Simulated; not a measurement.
## Geometry relaxation of Al15Ga4Sb20 (part 1 of 4)

- system: Al15Ga4Sb20 (defect cell, 39 atoms in the cell)
- method: DFT PBE, scalar-relativistic, plane waves, PAW, spin-polarised

The structure derives from a Materials Project entry. It belongs to a series of runs on one base structure; here: Al vacancy (site d), charge +0, atoms relaxed at the host's cell.

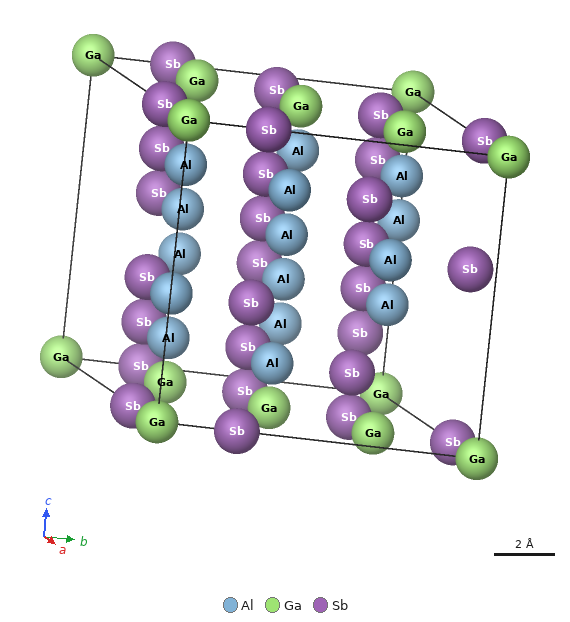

Figure 1. The starting structure (spheres-only view of the cell of the calculation, seen slightly off an axis). An atom can appear more than once, as a periodic image.

## Results in brief

- outcome: converged
- electrons treated: 397
- free energy: −152888.4374 eV
- Fermi energy: 5.734 eV
- gap on the k-point mesh: none (metallic)
- net moment of the cell: 1.50 μB
- integrated absolute moment: 1.57 μB
- final volume: 1204.97 Å³
- largest force (length of the vector) at the end: 0.010 eV/Å
- hardware: 4 threads of Arm Neoverse V2, 24 GiB of memory available, shared host
- wall time: 17 min (CPU time 65 min)
- peak memory: 5.6 GiB

## The input
```yaml
crystal:
  lattice:
    - [-8.802776243, 0.0, -6.221213298]
    - [-8.802776243, 0.0, 6.221213298]
    - [-2.2006940608, 11.0015176032, -3.110606649]
  atoms:
    - { symbol: Al, position: [0.0500913723, 0.6499614699, 0.1997886313] }
    - { symbol: Al, position: [0.8000913723, 0.3999614699, 0.1997886313] }
    - { symbol: Al, position: [0.5500913723, 0.1499614699, 0.1997886313] }
    - { symbol: Al, position: [0.5999948004, 0.800072161, 0.3997321546] }
    - { symbol: Al, position: [0.3499948004, 0.550072161, 0.3997321546] }
    - { symbol: Al, position: [0.0999948004, 0.300072161, 0.3997321546] }
    - { symbol: Al, position: [0.8499948004, 0.050072161, 0.3997321546] }
    - { symbol: Al, position: [0.1497939163, 0.9501391223, 0.6002678454] }
    - { symbol: Al, position: [0.8997939163, 0.7001391223, 0.6002678454] }
    - { symbol: Al, position: [0.6497939163, 0.4501391223, 0.6002678454] }
    - { symbol: Al, position: [0.3997939163, 0.2001391223, 0.6002678454] }
    - { symbol: Al, position: [0.4499328457, 0.8500143121, 0.8002113687] }
    - { symbol: Al, position: [0.1999328457, 0.6000143121, 0.8002113687] }
    - { symbol: Al, position: [0.9499328457, 0.3500143121, 0.8002113687] }
    - { symbol: Al, position: [0.6999328457, 0.1000143121, 0.8002113687] }
    - { symbol: Ga, position: [8.4446e-05, 0.999915554, 0.0] }
    - { symbol: Ga, position: [0.750084446, 0.749915554, 0.0] }
    - { symbol: Ga, position: [0.500084446, 0.499915554, 0.0] }
    - { symbol: Ga, position: [0.250084446, 0.249915554, 0.0] }
    - { symbol: Sb, position: [0.5002323519, 0.7497676481, 0.0], spin: 0.25 }
    - { symbol: Sb, position: [0.2502323519, 0.4997676481, 0.0] }
    - { symbol: Sb, position: [0.0002323519, 0.2497676481, 0.0] }
    - { symbol: Sb, position: [0.7502323519, 0.9997676481, 0.0] }
    - { symbol: Sb, position: [0.3001422813, 0.1499277661, 0.1997198103], spin: 0.25 }
    - { symbol: Sb, position: [0.0501422813, 0.8999277661, 0.1997198103], spin: 0.25 }
    - { symbol: Sb, position: [0.8001422813, 0.6499277661, 0.1997198103] }
    - { symbol: Sb, position: [0.5501422813, 0.3999277661, 0.1997198103] }
    - { symbol: Sb, position: [0.3498591051, 0.8001151826, 0.4001028491], spin: 0.25 }
    - { symbol: Sb, position: [0.0998591051, 0.5501151826, 0.4001028491] }
    - { symbol: Sb, position: [0.8498591051, 0.3001151826, 0.4001028491] }
    - { symbol: Sb, position: [0.5998591051, 0.0501151826, 0.4001028491] }
    - { symbol: Sb, position: [0.6499362419, 0.7000894703, 0.5998971509] }
    - { symbol: Sb, position: [0.3999362419, 0.4500894703, 0.5998971509] }
    - { symbol: Sb, position: [0.1499362419, 0.2000894703, 0.5998971509] }
    - { symbol: Sb, position: [0.8999362419, 0.9500894703, 0.5998971509] }
    - { symbol: Sb, position: [0.199932139, 0.8499978136, 0.8002801897] }
    - { symbol: Sb, position: [0.949932139, 0.5999978136, 0.8002801897] }
    - { symbol: Sb, position: [0.699932139, 0.3499978136, 0.8002801897] }
    - { symbol: Sb, position: [0.449932139, 0.0999978136, 0.8002801897] }
  host:
    lattice:
      - [-2.2006940608, 11.0015176032, 3.110606649]
      - [2.2006940608, -11.0015176032, 3.110606649]
      - [2.2006940608, 11.0015176032, -3.110606649]
    atoms:
      - { symbol: Al, position: [0.5998700976, -2.4218e-05, 0.5998943156] }
      - { symbol: Al, position: [0.2000773606, 0.0002112833, 0.1998660773] }
      - { symbol: Al, position: [0.800345206, 0.0002112833, 0.8001339227] }
      - { symbol: Al, position: [0.4000814663, -2.4218e-05, 0.4001056844] }
      - { symbol: Ga, position: [0.999831108, 0.999831108, 0.0] }
      - { symbol: Sb, position: [0.2495352962, 0.7495352962, 0.5] }
      - { symbol: Sb, position: [0.8497854849, 0.7499255797, 0.0998599052] }
      - { symbol: Sb, position: [0.4502560775, 0.750204653, 0.7000514246] }
      - { symbol: Sb, position: [0.0501532284, 0.750204653, 0.2999485754] }
      - { symbol: Sb, position: [0.6500656745, 0.7499255797, 0.9001400948] }
basis:
  ecutwfc: 420
  xc_grid: 2
kpoints:
  mp_grid: { grid: [2, 2, 2], shift: [0.5, 0.5, 0.5] }
hamiltonian:
  xc: pbe
scf:
  occupations: { method: gaussian, width: 0.01 }
output:
  forces: true
  stress: false
  eigenvalues: true
  populations: true
  charged_corrections: { defect_position: [0.30009137, 0.89996147, 0.19978863] }
  write_density: true
  write_potential: true
  elf: true
  volumetric_format: npy
magnetization:
  spin_polarized: true
relax:
  adjacent_minimum: "off"
  f_tol: 0.025
  max_steps: 45
```

Command:
```bash
dft run input.yaml --threads 4 --pin off --max-ram 10240MiB --backend cpu --events-out ev --progress --plain --runs-dir out
```

## Output
```
Engine: dft, aarch64-unknown-linux-gnu
Pseudopotentials: kind: paw
Pseudopotential: Al, paw, valence charge 3, recommended cutoff 420 eV (normal), Al.paw
Pseudopotential: Ga, paw, valence charge 13, recommended cutoff 420 eV (normal), Ga.paw
Pseudopotential: Sb, paw, valence charge 15, recommended cutoff 420 eV (normal), Sb.paw
Functional definition: PBE
  parameter kappa = 0.804
  parameter beta = 0.06672455060314922
  exchange = pbe_x(kappa = kappa, mu = beta*pi^2/3)
  correlation = pbe_c(beta = beta)
Crystal: 39 atoms, lattice volume = 1204.973 Å³
Basis set: ecut = 420 eV, 23507 PW (Γ), exchange–correlation on 150×150×160 points (8 copies of the dense FFT grid, shifted against one another)
Bands: 239, of which v1, the nominal top of the filled ones, is band 199 counted from 1 (198 counted from 0)
Symmetry: 1 space group operations
Space group: P1 (ITA 1), of the structure as read, at distance tolerance 1.1e-4 Å
Magnetic group: BNS 1.1 (UNI 1), of the structure as read, at distance tolerance 1.1e-4 Å
k-points: 4 of 8 (time reversal used)
Non-local potential: Al, projectors of the file, l = 0: 2, l = 1: 2, l = 2: 1
Non-local potential: Ga, projectors of the file, l = 0: 2, l = 1: 2, l = 2: 3, l = 3: 1
Non-local potential: Sb, projectors of the file, l = 0: 2, l = 1: 2, l = 2: 2, l = 3: 2
PAW form: soft (Blöchl's): semilocal exchange-correlation on the pseudo side does not see the compensation charge
PAW one-centre angular grid: Al, 110 points (default); XC on 64 Gauss nodes
PAW one-centre angular grid: Ga, 590 points (default); XC on 64 Gauss nodes
PAW one-centre angular grid: Sb, 590 points (default); XC on 64 Gauss nodes
Initial density: superposition of atomic densities (chi_scale 0.1, normalization cell)
Starting moments: Σ|m| = 1 μB on 4 of 39 sites
Initial wavefunctions: pseudopotential atomic-orbital guess
Functional: x = pbe(κ = 0.804, μ = 0.2195149727645171), c = pbe(β = 0.06672455060314922)
iter 1 solved again at ethr=2.08e-3 eV; its pass at ethr=3.10e-3 eV (dr2=8.28e0 eV) is discarded
SCF iter   1: F=—  HF=-152889.228795 eV  |F-HF|=—  |Δ(HF+E_count)|=         —  Δρ=1.32e-2 (↑1.32e-2 ↓1.32e-2)  dr2=8.28e0  dr2_m=1.83e-1  M=0.392 μB ∫|m|=0.407 μB  β_m=0.30  ethr=2.08e-3  ⟨swp⟩=2.0  Hψ=9555  notcnv=0
preconditioner: auto → Kerker (q_TF=auto, 2.267 Å⁻¹)  [metal: Δε(μ)=0.006 eV  Ē_g=9.150 eV  σ=0.010 eV  W_gap=0.32  n_scr=240 (ndim 8)  ℏωp=15.0 eV  f_vac=0.001  D(μ)=35.12/eV (n_scr^D=242)]
spin=Collinear: Kerker preconditioning applied to the charge; magnetization (m = ρ↑ − ρ↓) channel mixes plain (no charge-response kernel on spin).
SCF iter   2: F=—  HF=-152888.915666 eV  |F-HF|=—  |Δ(HF+E_count)|=   3.13e-1  Δρ=1.04e-2 (↑1.04e-2 ↓1.04e-2)  dr2=5.26e0  dr2_m=9.03e-2  M=0.504 μB ∫|m|=0.516 μB  β_m=0.30  ethr=2.08e-3  ⟨swp⟩=1.0  Hψ=1912  notcnv=0
preconditioner: auto → Resta (q_TF=auto, 2.267 Å⁻¹)  ε∞=3.7  [insulator: Δε(μ)=0.015 eV  Ē_g=9.203 eV  σ=0.010 eV  W_gap=0.70  n_scr=240 (ndim 8)  ℏωp=15.0 eV  f_vac=0.001  D(μ)=20.48/eV (n_scr^D=110)  ε∞_Penn≈3.7]
spin=Collinear: Resta preconditioning applied to the charge; magnetization (m = ρ↑ − ρ↓) channel mixes plain (no charge-response kernel on spin).
SCF iter   3: F=—  HF=-152888.156021 eV  |F-HF|=—  |Δ(HF+E_count)|=   7.60e-1  Δρ=3.01e-3 (↑2.63e-3 ↓3.01e-3)  dr2=6.56e-1  dr2_m=4.52e-2  M=0.499 μB ∫|m|=0.513 μB  β_m=0.30  ethr=1.33e-3  ⟨swp⟩=2.5  Hψ=2237  notcnv=0
SCF iter   4: F=—  HF=-152888.136320 eV  |F-HF|=—  |Δ(HF+E_count)|=   1.97e-2  Δρ=2.16e-3 (↑2.04e-3 ↓2.16e-3)  dr2=1.55e-1  dr2_m=2.33e-2  M=0.834 μB ∫|m|=0.839 μB  β_m=0.30  ethr=1.65e-4  ⟨swp⟩=4.2  Hψ=2259  notcnv=0  defer=2
SCF iter   5: F=—  HF=-152888.196994 eV  |F-HF|=—  |Δ(HF+E_count)|=   6.07e-2  Δρ=1.44e-3 (↑1.44e-3 ↓1.33e-3)  dr2=4.72e-2  dr2_m=1.33e-2  M=0.953 μB ∫|m|=0.960 μB  β_m=0.30  ethr=3.91e-5  ⟨swp⟩=3.1  Hψ=3171  notcnv=0  defer=66
SCF iter   6: F=—  HF=-152888.238860 eV  |F-HF|=—  |Δ(HF+E_count)|=   4.19e-2  Δρ=9.85e-4 (↑9.85e-4 ↓8.84e-4)  dr2=1.28e-2  dr2_m=7.90e-3  M=1.003 μB ∫|m|=1.014 μB  β_m=0.30  ethr=1.19e-5  ⟨swp⟩=4.6  Hψ=2884  notcnv=0  defer=67
SCF iter   7: F=—  HF=-152888.254497 eV  |F-HF|=—  |Δ(HF+E_count)|=   1.56e-2  Δρ=7.01e-4 (↑7.01e-4 ↓6.82e-4)  dr2=2.31e-3  dr2_m=4.83e-3  M=1.045 μB ∫|m|=1.060 μB  β_m=0.30  ethr=3.21e-6  ⟨swp⟩=3.4  Hψ=2909  notcnv=0  defer=66
SCF iter   8: F=—  HF=-152888.260256 eV  |F-HF|=—  |Δ(HF+E_count)|=   5.76e-3  Δρ=5.58e-4 (↑5.40e-4 ↓5.58e-4)  dr2=4.66e-4  dr2_m=3.18e-3  M=1.115 μB ∫|m|=1.134 μB  β_m=0.30  ethr=5.82e-7  ⟨swp⟩=2.2  Hψ=3627  notcnv=0  defer=98
SCF iter   9: F=—  HF=-152888.263975 eV  |F-HF|=—  |Δ(HF+E_count)|=   3.72e-3  Δρ=4.79e-4 (↑4.60e-4 ↓4.79e-4)  dr2=3.10e-4  dr2_m=2.38e-3  M=1.211 μB ∫|m|=1.231 μB  β_m=0.30  ethr=1.17e-7  ⟨swp⟩=2.5  Hψ=3298  notcnv=0  defer=98
SCF iter  10: F=—  HF=-152888.267086 eV  |F-HF|=—  |Δ(HF+E_count)|=   3.11e-3  Δρ=4.44e-4 (↑4.42e-4 ↓4.44e-4)  dr2=6.94e-5  dr2_m=2.16e-3  M=1.327 μB ∫|m|=1.348 μB  β_m=0.30  ethr=7.81e-8  ⟨swp⟩=2.6  Hψ=3294  notcnv=0  defer=98
SCF iter  11: F=—  HF=-152888.270199 eV  |F-HF|=—  |Δ(HF+E_count)|=   3.11e-3  Δρ=4.93e-4 (↑4.53e-4 ↓4.93e-4)  dr2=5.05e-4  dr2_m=2.45e-3  M=1.466 μB ∫|m|=1.488 μB  β_m=0.30  ethr=1.75e-8  ⟨swp⟩=3.0  Hψ=3873  notcnv=0  defer=98
SCF iter  12: F=—  HF=-152888.273489 eV  |F-HF|=—  |Δ(HF+E_count)|=   3.29e-3  Δρ=4.30e-4 (↑3.86e-4 ↓4.30e-4)  dr2=4.20e-4  dr2_m=1.82e-3  M=1.500 μB ∫|m|=1.528 μB  β_m=0.30  ethr=1.75e-8  ⟨swp⟩=3.0  Hψ=3669  notcnv=0  defer=98
SCF iter  13: F=—  HF=-152888.275855 eV  |F-HF|=—  |Δ(HF+E_count)|=   2.37e-3  Δρ=3.49e-4 (↑3.09e-4 ↓3.49e-4)  dr2=3.09e-4  dr2_m=1.18e-3  M=1.500 μB ∫|m|=1.535 μB  β_m=0.30  ethr=1.75e-8  ⟨swp⟩=3.0  Hψ=3664  notcnv=0  defer=98
Mixer restart at iter 13: flushing history
spin-set hold released at iteration 13 (site moments contracting): the magnetisation degrees of freedom join the quasi-Newton model from the next iteration; the mixer history was flushed
SCF iter  14: F=—  HF=-152888.277411 eV  |F-HF|=—  |Δ(HF+E_count)|=   1.56e-3  Δρ=2.80e-4 (↑2.59e-4 ↓2.80e-4)  dr2=1.43e-4  dr2_m=7.92e-4  M=1.500 μB ∫|m|=1.542 μB  β_m=0.62  ethr=1.75e-8  ⟨swp⟩=3.0  Hψ=3538  notcnv=0  defer=98
SCF iter  15: F=—  HF=-152888.280814 eV  |F-HF|=—  |Δ(HF+E_count)|=   3.40e-3  Δρ=1.61e-4 (↑9.96e-5 ↓1.61e-4)  dr2=4.99e-4  dr2_m=1.80e-4  M=1.500 μB ∫|m|=1.583 μB  β_m=0.67  ethr=1.75e-8  ⟨swp⟩=3.9  Hψ=3946  notcnv=0  defer=98
SCF iter  16: F=—  HF=-152888.281546 eV  |F-HF|=—  |Δ(HF+E_count)|=   7.32e-4  Δρ=1.30e-4 (↑1.30e-4 ↓9.36e-5)  dr2=1.04e-4  dr2_m=1.36e-4  M=1.500 μB ∫|m|=1.621 μB  β_m=0.84  ethr=1.75e-8  ⟨swp⟩=3.1  Hψ=3641  notcnv=0  defer=98
SCF iter  17: F=—  HF=-152888.282289 eV  |F-HF|=—  |Δ(HF+E_count)|=   7.43e-4  Δρ=1.05e-4 (↑7.31e-5 ↓1.05e-4)  dr2=2.19e-4  dr2_m=8.20e-5  M=1.500 μB ∫|m|=1.664 μB  β_m=0.36  ethr=1.75e-8  ⟨swp⟩=3.2  Hψ=3212  notcnv=0  defer=98
SCF iter  18: F=—  HF=-152888.282724 eV  |F-HF|=—  |Δ(HF+E_count)|=   4.35e-4  Δρ=6.76e-5 (↑5.66e-5 ↓6.76e-5)  dr2=3.14e-5  dr2_m=4.11e-5  M=1.500 μB ∫|m|=1.701 μB  β_m=0.90  ethr=1.75e-8  ⟨swp⟩=3.0  Hψ=3203  notcnv=0  defer=98
SCF iter  19: F=—  HF=-152888.283093 eV  |F-HF|=—  |Δ(HF+E_count)|=   3.69e-4  Δρ=1.78e-5 (↑1.57e-5 ↓1.78e-5)  dr2=4.21e-5  dr2_m=1.44e-6  M=1.500 μB ∫|m|=1.767 μB  β_m=0.95  ethr=3.94e-9  ⟨swp⟩=19.2  Hψ=19503  notcnv=0
SCF iter  20: F=—  HF=-152888.283093 eV  |F-HF|=—  |Δ(HF+E_count)|=   1.12e-7  Δρ=8.02e-6 (↑8.02e-6 ↓6.63e-6)  dr2=9.04e-6  dr2_m=2.56e-7  M=1.500 μB ∫|m|=1.761 μB  β_m=0.85  ethr=3.94e-9  ⟨swp⟩=10.2  Hψ=14355  notcnv=0
SCF iter  21: F=—  HF=-152888.283093 eV  |F-HF|=—  |Δ(HF+E_count)|=   5.00e-7  Δρ=4.34e-6 (↑3.48e-6 ↓4.34e-6)  dr2=1.14e-6  dr2_m=1.32e-7  M=1.500 μB ∫|m|=1.762 μB  β_m=0.82  ethr=2.28e-9  ⟨swp⟩=10.8  Hψ=12731  notcnv=0
SCF iter  22: F=-152888.283094 eV  HF=-152888.283094 eV  |F-HF|=6.23e-9  |Δ(HF+E_count)|=   7.19e-7  Δρ=1.61e-6 (↑1.61e-6 ↓1.51e-6)  dr2=1.02e-7  dr2_m=1.90e-8  M=1.500 μB ∫|m|=1.764 μB  ethr=2.86e-10  ⟨swp⟩=11.1  Hψ=12944  notcnv=0
SCF 1 converged in 22 iterations: F = -152888.283094 eV  dr2 = 1.02e-7
  greatest PAW one-centre occupation: 0.996 electrons in one spin orbital (limit 2), on the Sb atom at site 19 (counted from 0), in its partial waves of l = 2
relax step   1: F+E_penalty+E_count = -152888.28309375 eV  Δ(F+E_penalty+E_count) = +0.000e0 eV  max|allowed force component| = 2.438e-1 eV/Å  Δτ_max = 0.0000 Å  (22 SCF iters, dr2 threshold 1.56e-5 eV, accepted)
Initial density: handed on by an earlier stage of this run
Starting moments: Σ|m| = 1 μB on 4 of 39 sites; this step starts from the density that it was given
Initial wavefunctions: those handed on with the density
iter 1 solved again at ethr=2.26e-5 eV; its pass at ethr=3.10e-3 eV (dr2=8.97e-2 eV) is discarded
SCF iter   1: F=—  HF=-152888.399071 eV  |F-HF|=—  |Δ(HF+E_count)|=         —  Δρ=2.79e-3 (↑1.99e-3 ↓2.79e-3)  dr2=9.12e-2  dr2_m=3.78e-2  M=1.500 μB ∫|m|=1.657 μB  β_m=0.30  ethr=2.26e-5  ⟨swp⟩=2.4  Hψ=6392  notcnv=0  defer=272
preconditioner: auto → Resta (q_TF=auto, 2.267 Å⁻¹)  ε∞=3.7  [insulator: Δε(μ)=0.068 eV  Ē_g=9.205 eV  σ=0.010 eV  W_gap=1.00  n_scr=240 (ndim 8)  ℏωp=15.0 eV  f_vac=0.022  D(μ)=0.00/eV (n_scr^D=0)  ε∞_Penn≈3.7]
spin=Collinear: Resta preconditioning applied to the charge; magnetization (m = ρ↑ − ρ↓) channel mixes plain (no charge-response kernel on spin).
SCF iter   2: F=—  HF=-152888.405504 eV  |F-HF|=—  |Δ(HF+E_count)|=   6.43e-3  Δρ=1.96e-3 (↑1.49e-3 ↓1.96e-3)  dr2=4.50e-2  dr2_m=1.94e-2  M=1.500 μB ∫|m|=1.644 μB  β_m=0.65  ethr=2.26e-5  ⟨swp⟩=2.0  Hψ=1689  notcnv=0  defer=272
SCF iter   3: F=—  HF=-152888.419634 eV  |F-HF|=—  |Δ(HF+E_count)|=   1.41e-2  Δρ=1.83e-4 (↑1.83e-4 ↓1.68e-4)  dr2=1.88e-3  dr2_m=1.19e-4  M=1.500 μB ∫|m|=1.605 μB  β_m=0.71  ethr=1.13e-5  ⟨swp⟩=3.6  Hψ=2846  notcnv=0  defer=272
SCF iter   4: F=—  HF=-152888.420230 eV  |F-HF|=—  |Δ(HF+E_count)|=   5.96e-4  Δρ=1.03e-4 (↑7.11e-5 ↓1.03e-4)  dr2=9.41e-4  dr2_m=3.18e-5  M=1.500 μB ∫|m|=1.594 μB  β_m=0.68  ethr=4.74e-7  ⟨swp⟩=2.1  Hψ=3348  notcnv=0  defer=272
SCF iter   5: F=—  HF=-152888.420276 eV  |F-HF|=—  |Δ(HF+E_count)|=   4.56e-5  Δρ=4.02e-5 (↑4.02e-5 ↓3.82e-5)  dr2=3.98e-5  dr2_m=1.18e-5  M=1.500 μB ∫|m|=1.588 μB  β_m=0.76  ethr=2.37e-7  ⟨swp⟩=2.0  Hψ=2267  notcnv=0  defer=272
SCF iter   6: F=—  HF=-152888.420346 eV  |F-HF|=—  |Δ(HF+E_count)|=   6.94e-5  Δρ=2.78e-5 (↑1.78e-5 ↓2.78e-5)  dr2=2.03e-5  dr2_m=4.79e-6  M=1.500 μB ∫|m|=1.582 μB  β_m=0.80  ethr=1.00e-8  ⟨swp⟩=2.4  Hψ=3161  notcnv=0  defer=272
SCF iter   7: F=—  HF=-152888.420368 eV  |F-HF|=—  |Δ(HF+E_count)|=   2.22e-5  Δρ=1.47e-5 (↑1.47e-5 ↓1.16e-5)  dr2=4.30e-6  dr2_m=1.69e-6  M=1.500 μB ∫|m|=1.579 μB  β_m=0.86  ethr=5.10e-9  ⟨swp⟩=2.2  Hψ=3044  notcnv=0  defer=272
iter 8 did not close the SCF: its close was put off for a magnetic moment that had not settled (scf_convergence_deferred on its scf_iter line)
SCF iter   8: F=-152888.420376 eV  HF=-152888.420377 eV  |F-HF|=5.46e-7  |Δ(HF+E_count)|=   9.04e-6  Δρ=8.05e-6 (↑5.67e-6 ↓8.05e-6)  dr2=1.97e-6  dr2_m=4.67e-7  M=1.500 μB ∫|m|=1.576 μB  β_m=0.90  ethr=9.36e-10  ⟨swp⟩=19.1  Hψ=18520  notcnv=0
iter 9 did not close the SCF: its close was put off for a magnetic moment that had not settled (scf_convergence_deferred on its scf_iter line)
SCF iter   9: F=-152888.420379 eV  HF=-152888.420379 eV  |F-HF|=7.69e-8  |Δ(HF+E_count)|=   2.26e-6  Δρ=3.36e-6 (↑3.36e-6 ↓3.35e-6)  dr2=3.79e-7  dr2_m=1.07e-7  M=1.500 μB ∫|m|=1.575 μB  β_m=0.94  ethr=4.96e-10  ⟨swp⟩=7.6  Hψ=12789  notcnv=0
iter 10 did not close the SCF: its close was put off for a magnetic moment that had not settled (scf_convergence_deferred on its scf_iter line)
SCF iter  10: F=-152888.420380 eV  HF=-152888.420380 eV  |F-HF|=7.88e-8  |Δ(HF+E_count)|=   5.47e-7  Δρ=1.86e-6 (↑1.67e-6 ↓1.86e-6)  dr2=1.43e-7  dr2_m=2.46e-8  M=1.500 μB ∫|m|=1.574 μB  β_m=0.89  ethr=9.55e-11  ⟨swp⟩=7.9  Hψ=12344  notcnv=0
SCF iter  11: F=-152888.420380 eV  HF=-152888.420380 eV  |F-HF|=6.81e-9  |Δ(HF+E_count)|=   1.15e-7  Δρ=8.82e-7 (↑7.40e-7 ↓8.82e-7)  dr2=2.60e-8  dr2_m=5.06e-9  M=1.500 μB ∫|m|=1.574 μB  ethr=3.61e-11  ⟨swp⟩=7.6  Hψ=11651  notcnv=0
SCF 2 converged in 11 iterations: F = -152888.420380 eV  dr2 = 2.60e-8
```
